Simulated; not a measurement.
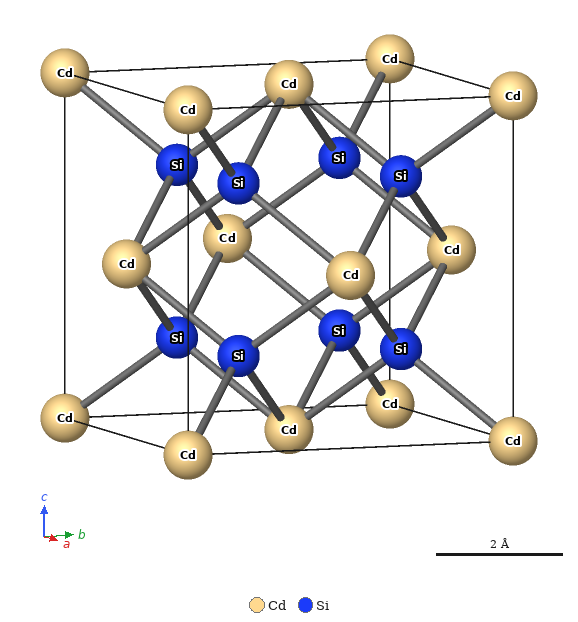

Figure 1. The starting structure (ball-and-stick view of the cell 4 times as large as that of the calculation, set on its symmetry axes, seen slightly off an axis). Near neighbours in the crystal (not all of them lie inside the picture): Cd has 8 Si at 2.40 Å; Si has 4 Cd at 2.40 Å.

Geometry relaxation, with input and output: CdSi2 (part 1 of 2)

- system: CdSi2 (3 atoms in the cell)
- method: DFT PBE, scalar-relativistic, plane waves, PAW, no spin polarisation

The structure was made by swapping elements on the sites of another compound; it need not be a known phase. It belongs to a series of runs on one base structure; here: Co -> Cd on all its sites, cell and atoms relaxed.

## The program's output
```
Engine: dft, x86_64-unknown-linux-gnu
Pseudopotentials: kind: paw
Pseudopotential: Cd, paw, valence charge 20, recommended cutoff 420 eV (normal), Cd.paw
Pseudopotential: Si, paw, valence charge 4, recommended cutoff 420 eV (normal), Si.paw
Functional definition: PBE
  parameter kappa = 0.804
  parameter beta = 0.06672455060314922
  exchange = pbe_x(kappa = kappa, mu = beta*pi^2/3)
  correlation = pbe_c(beta = beta)
Crystal: 3 atoms, lattice volume = 42.544 Å³
Basis set: ecut = 420 eV, 869 PW (Γ), exchange–correlation on 54×54×54 points (8 copies of the dense FFT grid, shifted against one another)
Bands: 18, of which v1, the nominal top of the filled ones, is band 14 counted from 1 (13 counted from 0)
Symmetry: 48 space group operations
Space group: Fm-3m (ITA 225), of the structure as read, at distance tolerance 3.5e-5 Å
k-points: 16 of 216
Non-local potential: Cd, projectors of the file, l = 0: 3, l = 1: 2, l = 2: 2, l = 3: 1
Non-local potential: Si, projectors of the file, l = 0: 2, l = 1: 2, l = 2: 2
PAW form: soft (Blöchl's): semilocal exchange-correlation on the pseudo side does not see the compensation charge
PAW one-centre angular grid: Cd, 590 points (default); XC on 64 Gauss nodes
PAW one-centre angular grid: Si, 110 points (default); XC on 64 Gauss nodes
Initial density: superposition of atomic densities (neutral atoms: chi_scale 0, normalization atom), corrected by the library's trained network
Initial wavefunctions: pseudopotential atomic-orbital guess
Functional: x = pbe(κ = 0.804, μ = 0.2195149727645171), c = pbe(β = 0.06672455060314922)
SCF iter   1: F=—  HF=-9520.984448 eV  |F-HF|=—  |Δ(HF+E_count)|=         —  Δρ=2.66e-3  dr2=3.91e-3  ethr=1.77e-3  ⟨swp⟩=5.2  Hψ=1383  notcnv=0
preconditioner: auto → none  [insulator: Δε(μ)=0.144 eV  Ē_g=11.849 eV  σ=0.100 eV  W_gap=0.69  n_scr=14 (ndim 8)  ℏωp=25.5 eV  f_vac=0.000  D(μ)=0.85/eV (n_scr^D=0)  ε∞_Penn≈5.6]
SCF iter   2: F=—  HF=-9520.983323 eV  |F-HF|=—  |Δ(HF+E_count)|=   1.13e-3  Δρ=1.09e-3  dr2=4.26e-4  ethr=1.40e-5  ⟨swp⟩=1.9  Hψ=529  notcnv=0
SCF iter   3: F=—  HF=-9520.983215 eV  |F-HF|=—  |Δ(HF+E_count)|=   1.07e-4  Δρ=2.50e-4  dr2=1.44e-5  ethr=1.52e-6  ⟨swp⟩=2.4  Hψ=483  notcnv=0
SCF iter   4: F=—  HF=-9520.983228 eV  |F-HF|=—  |Δ(HF+E_count)|=   1.29e-5  Δρ=6.30e-5  dr2=5.91e-7  ethr=5.15e-8  ⟨swp⟩=2.1  Hψ=461  notcnv=0
iter 5 did not close the SCF: its close was put off for the readings that it lacked (scf_convergence_deferred on its scf_iter line)
SCF iter   5: F=-9520.983228 eV  HF=-9520.983228 eV  |F-HF|=6.07e-9  |Δ(HF+E_count)|=   3.77e-7  Δρ=1.07e-5  dr2=2.39e-8  ethr=2.11e-9  ⟨swp⟩=2.0  Hψ=445  notcnv=0
SCF iter   6: F=-9520.983228 eV  HF=-9520.983228 eV  |F-HF|=1.76e-10  |Δ(HF+E_count)|=   4.28e-9  Δρ=1.82e-6  dr2=8.67e-10  ethr=8.54e-11  ⟨swp⟩=1.9  Hψ=967  notcnv=0
SCF 1 converged in 6 iterations: F = -9520.983228 eV  dr2 = 8.67e-10
  greatest PAW one-centre occupation: 1.000 electrons in one spin orbital (limit 2), on the Cd atom at site 0 (counted from 0), in its partial waves of l = 0
relax step   1: F+E_penalty+E_count = -9520.98322840 eV  Δ(F+E_penalty+E_count) = +0.000e0 eV  max|allowed force component| = 4.934e-17 eV/Å  Δτ_max = 0.0000 Å  P = +63.335 GPa  Ω = 42.544 Å³  (6 SCF iters, dr2 threshold 1.00e-7 eV, accepted)
Crystal: 3 atoms, lattice volume = 49.075 Å³
Basis set: ecut = 420 eV, 941 PW (Γ), exchange–correlation on 54×54×54 points (8 copies of the dense FFT grid, shifted against one another)
Initial density: handed on by an earlier stage of this run
Initial wavefunctions: those handed on with the density
iter 1 solved again at ethr=4.46e-4 eV; its pass at ethr=3.10e-3 eV (dr2=1.25e-1 eV) is discarded
SCF iter   1: F=—  HF=-9522.890657 eV  |F-HF|=—  |Δ(HF+E_count)|=         —  Δρ=1.34e-2  dr2=1.27e-1  ethr=4.46e-4  ⟨swp⟩=1.0  Hψ=1844  notcnv=0
preconditioner: auto → none  [insulator: Δε(μ)=0.153 eV  Ē_g=11.183 eV  σ=0.100 eV  W_gap=0.68  n_scr=14 (ndim 8)  ℏωp=23.7 eV  f_vac=0.002  D(μ)=0.92/eV (n_scr^D=0)  ε∞_Penn≈5.5]
SCF iter   2: F=—  HF=-9522.848959 eV  |F-HF|=—  |Δ(HF+E_count)|=   4.17e-2  Δρ=4.76e-3  dr2=4.86e-3  ethr=4.46e-4  ⟨swp⟩=2.0  Hψ=502  notcnv=0
SCF iter   3: F=—  HF=-9522.846897 eV  |F-HF|=—  |Δ(HF+E_count)|=   2.06e-3  Δρ=1.56e-3  dr2=8.54e-4  ethr=1.73e-5  ⟨swp⟩=2.6  Hψ=534  notcnv=0
SCF iter   4: F=—  HF=-9522.846606 eV  |F-HF|=—  |Δ(HF+E_count)|=   2.91e-4  Δρ=4.98e-4  dr2=7.90e-5  ethr=3.05e-6  ⟨swp⟩=1.4  Hψ=343  notcnv=0
SCF iter   5: F=—  HF=-9522.846591 eV  |F-HF|=—  |Δ(HF+E_count)|=   1.49e-5  Δρ=7.68e-5  dr2=1.53e-6  ethr=2.82e-7  ⟨swp⟩=2.4  Hψ=502  notcnv=0
SCF iter   6: F=-9522.846590 eV  HF=-9522.846590 eV  |F-HF|=1.05e-9  |Δ(HF+E_count)|=   2.58e-7  Δρ=6.83e-6  dr2=1.39e-8  ethr=1.07e-9  ⟨swp⟩=5.8  Hψ=1317  notcnv=0
SCF 2 converged in 6 iterations: F = -9522.846590 eV  dr2 = 1.39e-8
relax step   2: F+E_penalty+E_count = -9522.84659049 eV  Δ(F+E_penalty+E_count) = -1.863e0 eV  max|allowed force component| = 4.009e-17 eV/Å  Δτ_max = 0.0000 Å  P = +31.146 GPa  Ω = 49.075 Å³  energy of the carried Pulay correction = -2.759e-3 eV  (6 SCF iters, dr2 threshold 3.00e-7 eV, accepted)
Crystal: 3 atoms, lattice volume = 56.241 Å³
Basis set: ecut = 420 eV, 1067 PW (Γ), exchange–correlation on 54×54×54 points (8 copies of the dense FFT grid, shifted against one another)
iter 1 solved again at ethr=3.58e-4 eV; its pass at ethr=3.10e-3 eV (dr2=1.00e-1 eV) is discarded
SCF iter   1: F=—  HF=-9523.769288 eV  |F-HF|=—  |Δ(HF+E_count)|=         —  Δρ=1.11e-2  dr2=1.01e-1  ethr=3.58e-4  ⟨swp⟩=1.0  Hψ=1860  notcnv=0
preconditioner: auto → LDOS  [insulator: Δε(μ)=0.190 eV  Ē_g=10.342 eV  σ=0.100 eV  W_gap=0.82  n_scr=14 (ndim 8)  ℏωp=22.1 eV  f_vac=0.015  D(μ)=1.04/eV (n_scr^D=8)  ε∞_Penn≈5.6  β→1.0]
SCF iter   2: F=—  HF=-9523.749747 eV  |F-HF|=—  |Δ(HF+E_count)|=   1.95e-2  Δρ=1.02e-2  dr2=4.42e-2  ethr=3.58e-4  ⟨swp⟩=2.1  Hψ=560  notcnv=0
preconditioner: auto → none  [insulator: Δε(μ)=0.209 eV  Ē_g=10.005 eV  σ=0.100 eV  W_gap=0.86  n_scr=14 (ndim 8)  ℏωp=22.1 eV  f_vac=0.008  D(μ)=0.86/eV (n_scr^D=0)  ε∞_Penn≈5.9  β→0.5]
SCF iter   3: F=—  HF=-9523.735658 eV  |F-HF|=—  |Δ(HF+E_count)|=   1.41e-2  Δρ=9.61e-4  dr2=6.87e-4  ethr=1.58e-4  ⟨swp⟩=2.1  Hψ=548  notcnv=0
SCF iter   4: F=—  HF=-9523.735588 eV  |F-HF|=—  |Δ(HF+E_count)|=   6.99e-5  Δρ=1.80e-4  dr2=1.51e-5  ethr=2.45e-6  ⟨swp⟩=2.6  Hψ=457  notcnv=0
SCF iter   5: F=—  HF=-9523.735597 eV  |F-HF|=—  |Δ(HF+E_count)|=   9.05e-6  Δρ=2.59e-5  dr2=2.62e-7  ethr=5.41e-8  ⟨swp⟩=2.1  Hψ=426  notcnv=0
SCF iter   6: F=-9523.735597 eV  HF=-9523.735597 eV  |F-HF|=5.58e-10  |Δ(HF+E_count)|=   1.97e-7  Δρ=9.24e-7  dr2=2.77e-10  ethr=9.34e-10  ⟨swp⟩=2.4  Hψ=1079  notcnv=0
SCF 3 converged in 6 iterations: F = -9523.735597 eV  dr2 = 2.77e-10
relax step   3: F+E_penalty+E_count = -9523.73559704 eV  Δ(F+E_penalty+E_count) = -8.890e-1 eV  max|allowed force component| = 7.960e-17 eV/Å  Δτ_max = 0.0000 Å  P = +10.805 GPa  Ω = 56.241 Å³  energy of the carried Pulay correction = -5.372e-3 eV  (6 SCF iters, dr2 threshold 3.00e-7 eV, accepted)
Crystal: 3 atoms, lattice volume = 60.959 Å³
Basis set: ecut = 420 eV, 1243 PW (Γ), exchange–correlation on 54×54×54 points (8 copies of the dense FFT grid, shifted against one another)
iter 1 solved again at ethr=8.14e-5 eV; its pass at ethr=3.10e-3 eV (dr2=2.28e-2 eV) is discarded
SCF iter   1: F=—  HF=-9523.932913 eV  |F-HF|=—  |Δ(HF+E_count)|=         —  Δρ=5.27e-3  dr2=2.52e-2  ethr=8.14e-5  ⟨swp⟩=1.1  Hψ=1667  notcnv=0
preconditioner: auto → LDOS  [insulator: Δε(μ)=0.142 eV  Ē_g=9.788 eV  σ=0.100 eV  W_gap=0.69  n_scr=14 (ndim 8)  ℏωp=21.3 eV  f_vac=0.016  D(μ)=1.52/eV (n_scr^D=14)  ε∞_Penn≈5.7  β→1.0]
SCF iter   2: F=—  HF=-9523.926718 eV  |F-HF|=—  |Δ(HF+E_count)|=   6.20e-3  Δρ=4.01e-3  dr2=6.72e-3  ethr=8.14e-5  ⟨swp⟩=2.1  Hψ=495  notcnv=0
SCF iter   3: F=—  HF=-9523.924840 eV  |F-HF|=—  |Δ(HF+E_count)|=   1.88e-3  Δρ=1.19e-3  dr2=7.09e-4  ethr=2.40e-5  ⟨swp⟩=2.0  Hψ=501  notcnv=0
SCF iter   4: F=—  HF=-9523.924657 eV  |F-HF|=—  |Δ(HF+E_count)|=   1.83e-4  Δρ=1.95e-4  dr2=2.69e-5  ethr=2.53e-6  ⟨swp⟩=2.7  Hψ=530  notcnv=0
SCF iter   5: F=—  HF=-9523.924638 eV  |F-HF|=—  |Δ(HF+E_count)|=   1.87e-5  Δρ=2.43e-5  dr2=3.79e-7  ethr=9.60e-8  ⟨swp⟩=2.1  Hψ=448  notcnv=0
SCF iter   6: F=-9523.924638 eV  HF=-9523.924638 eV  |F-HF|=2.69e-10  |Δ(HF+E_count)|=   4.13e-8  Δρ=1.25e-6  dr2=1.51e-9  ethr=1.07e-9  ⟨swp⟩=5.1  Hψ=1296  notcnv=0
SCF 4 converged in 6 iterations: F = -9523.924638 eV  dr2 = 1.51e-9
relax step   4: F+E_penalty+E_count = -9523.92463784 eV  Δ(F+E_penalty+E_count) = -1.890e-1 eV  max|allowed force component| = 1.062e-16 eV/Å  Δτ_max = 0.0000 Å  P = +2.609 GPa  Ω = 60.959 Å³  energy of the carried Pulay correction = -6.898e-3 eV  (6 SCF iters, dr2 threshold 3.00e-7 eV, accepted)
Crystal: 3 atoms, lattice volume = 62.991 Å³
iter 1 solved again at ethr=1.06e-5 eV; its pass at ethr=3.10e-3 eV (dr2=2.96e-3 eV) is discarded
SCF iter   1: F=—  HF=-9523.940102 eV  |F-HF|=—  |Δ(HF+E_count)|=         —  Δρ=1.86e-3  dr2=3.29e-3  ethr=1.06e-5  ⟨swp⟩=1.0  Hψ=1624  notcnv=0
preconditioner: auto → LDOS  [insulator: Δε(μ)=0.127 eV  Ē_g=9.545 eV  σ=0.100 eV  W_gap=0.63  n_scr=14 (ndim 8)  ℏωp=20.9 eV  f_vac=0.015  D(μ)=1.70/eV (n_scr^D=14)  ε∞_Penn≈5.8  β→1.0]
SCF iter   2: F=—  HF=-9523.939222 eV  |F-HF|=—  |Δ(HF+E_count)|=   8.80e-4  Δρ=1.24e-3  dr2=6.49e-4  ethr=1.06e-5  ⟨swp⟩=2.0  Hψ=447  notcnv=0
SCF iter   3: F=—  HF=-9523.939059 eV  |F-HF|=—  |Δ(HF+E_count)|=   1.63e-4  Δρ=4.72e-4  dr2=1.11e-4  ethr=2.32e-6  ⟨swp⟩=2.0  Hψ=471  notcnv=0
SCF iter   4: F=—  HF=-9523.939022 eV  |F-HF|=—  |Δ(HF+E_count)|=   3.64e-5  Δρ=1.01e-4  dr2=6.93e-6  ethr=3.95e-7  ⟨swp⟩=2.4  Hψ=470  notcnv=0
SCF iter   5: F=-9523.939021 eV  HF=-9523.939021 eV  |F-HF|=7.25e-8  |Δ(HF+E_count)|=   9.92e-7  Δρ=1.58e-5  dr2=1.60e-7  ethr=1.07e-9  ⟨swp⟩=3.1  Hψ=1292  notcnv=0
SCF 5 converged in 5 iterations: F = -9523.939021 eV  dr2 = 1.60e-7
relax step   5: F+E_penalty+E_count = -9523.93902115 eV  Δ(F+E_penalty+E_count) = -1.438e-2 eV  max|allowed force component| = 1.372e-16 eV/Å  Δτ_max = 0.0000 Å  P = -0.185 GPa  Ω = 62.991 Å³  energy of the carried Pulay correction = -7.514e-3 eV  (5 SCF iters, dr2 threshold 3.00e-7 eV, accepted)
Basis set: ecut = 420 eV, 1243 PW (Γ), exchange–correlation on 60×60×60 points (8 copies of the dense FFT grid, shifted against one another)
Initial wavefunctions: pseudopotential atomic-orbital guess (no wavefunctions were taken with the density)
iter 1 solved again at ethr=1.26e-6 eV; its pass at ethr=3.10e-3 eV (dr2=3.53e-4 eV) is discarded
SCF iter   1: F=—  HF=-9523.981051 eV  |F-HF|=—  |Δ(HF+E_count)|=         —  Δρ=1.35e-3  dr2=3.08e-4  ethr=1.26e-6  ⟨swp⟩=3.8  Hψ=2171  notcnv=0
preconditioner: auto → LDOS  [insulator: Δε(μ)=0.128 eV  Ē_g=9.503 eV  σ=0.100 eV  W_gap=0.64  n_scr=14 (ndim 8)  ℏωp=20.9 eV  f_vac=0.014  D(μ)=1.68/eV (n_scr^D=14)  ε∞_Penn≈5.8  β→1.0]
SCF iter   2: F=—  HF=-9523.981262 eV  |F-HF|=—  |Δ(HF+E_count)|=   2.11e-4  Δρ=1.10e-3  dr2=4.82e-4  ethr=1.10e-6  ⟨swp⟩=2.0  Hψ=509  notcnv=0
SCF iter   3: F=—  HF=-9523.981080 eV  |F-HF|=—  |Δ(HF+E_count)|=   1.82e-4  Δρ=1.15e-4  dr2=2.36e-6  ethr=1.10e-6  ⟨swp⟩=2.1  Hψ=463  notcnv=0
SCF iter   4: F=—  HF=-9523.981097 eV  |F-HF|=—  |Δ(HF+E_count)|=   1.65e-5  Δρ=6.57e-6  dr2=6.92e-9  ethr=8.44e-9  ⟨swp⟩=2.0  Hψ=513  notcnv=0
SCF iter   5: F=-9523.981097 eV  HF=-9523.981097 eV  |F-HF|=1.11e-10  |Δ(HF+E_count)|=   2.58e-8  Δρ=6.61e-7  dr2=1.86e-10  ethr=1.07e-11  ⟨swp⟩=5.7  Hψ=1246  notcnv=0
SCF 6 converged in 5 iterations: F = -9523.981097 eV  dr2 = 1.86e-10
relax step   6: F+E_penalty+E_count = -9523.98109680 eV  Δ(F+E_penalty+E_count) = -4.208e-2 eV  max|allowed force component| = 1.388e-16 eV/Å  Δτ_max = 0.0000 Å  P = +1.010 GPa  Ω = 62.991 Å³  stress off target by 1.01e0 GPa  SCF on the basis re-selected at this cell (its energy is not comparable with the rows above)  (5 SCF iters)
basis re-selected at this cell: Δ(F+E_penalty+E_count) = -4.208e-2 eV, ΔP = +1.194 GPa vs the last step (what re-selecting the basis moved, of the pressure what is left beyond the Pulay correction that the steps carried, after the strain that the cell walked since its last selection, with what the two solves' SCF thresholds leave and, on support functions, any second-order correction that the steps lacked; it is no measure of the basis error at this ecutwfc). The dense FFT grid was sized anew with the basis: this SCF ran on 30×30×30 points, the steps before it on 27×27×27, so part of this shift can come from that change (see relax.cell in the input reference). This SCF's stress stands 1.01e0 GPa from its target on what of the cell is left free (relax.cell.stress_tol is 5.00e-1 GPa) and its largest allowed force component is 1.39e-16 eV/Å (relax.f_tol is 5.00e-2 eV/Å): not within both, so this SCF does not close the relaxation
Crystal: 3 atoms, lattice volume = 63.779 Å³
iter 1 solved again at ethr=1.65e-6 eV; its pass at ethr=3.10e-3 eV (dr2=4.63e-4 eV) is discarded
```

Timing: the PBE cell relaxation behind this (3 atoms in its input) needed 2.8 s on 2 threads of Intel Xeon 6975P-C (Granite Rapids), with a peak memory of 0.38 GiB. Launch command: `dft run input.yaml --threads 2 --pin off --max-ram 5120MiB --backend cpu --events-out ev --progress --plain --runs-dir out`. The host was shared, and the program was a development build.
